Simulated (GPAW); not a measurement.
# The K absorption edge of Mg beside the emission into the same level

Mg in the tetragonal space group I4/mmm; a = 3.672 Å and c = 3.359 Å. Nearest to the absorbing atom are 14 Mg at 3.09 to 3.67 Å. GPAW gave the spectrum, with LDA and dipole transitions into the empty bands. The core level stays filled, so the final states are those of the ground state. The lines are broadened by a Gaussian of 0.9 eV full width that widens to 3.5 eV at 25 eV.

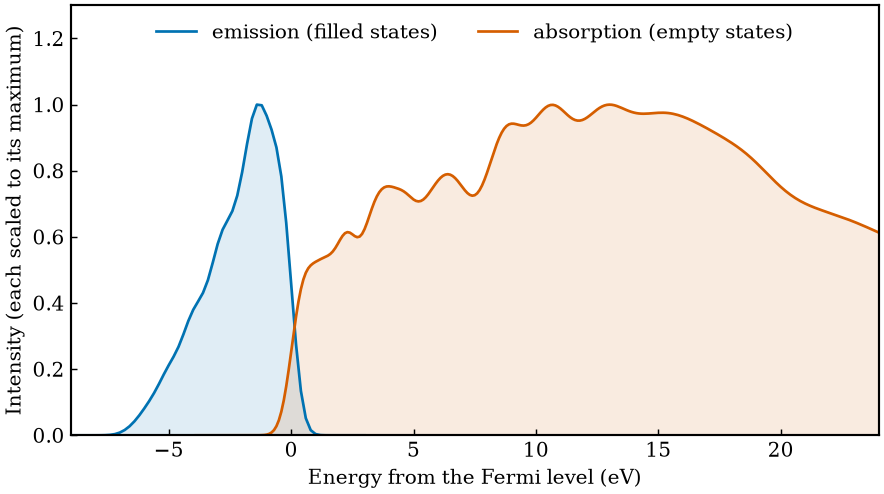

The emission is strongest 1.3 eV below the Fermi level, the absorption 13.0 eV above it. There is no gap on the mesh used, so the filled and empty parts meet. Both parts show p states of the Mg atom: emission the filled ones, absorption the empty ones. Small even ripples can come from the mesh. The missing core hole would change the absorption, in the first few eV most of all. This is not the usual form of Mg, which has the space group P6₃/mmc.

Unless a measurement is named, the values are calculated.

Run times and hardware (GPAW, LDA, Mg, 1 atom, cutoff 430 eV), all on 4 MPI ranks of Intel Xeon Platinum 8488C (Sapphire Rapids), shared host:

| run | k-mesh | spectrum's k-mesh | empty bands | wall time |
| --- | --- | --- | --- | --- |
| SCF | 10×10×10 | – | – | 3.9 s |
| core-level spectrum | 14×14×14 | 12×12×12 | 17 | 12 s |
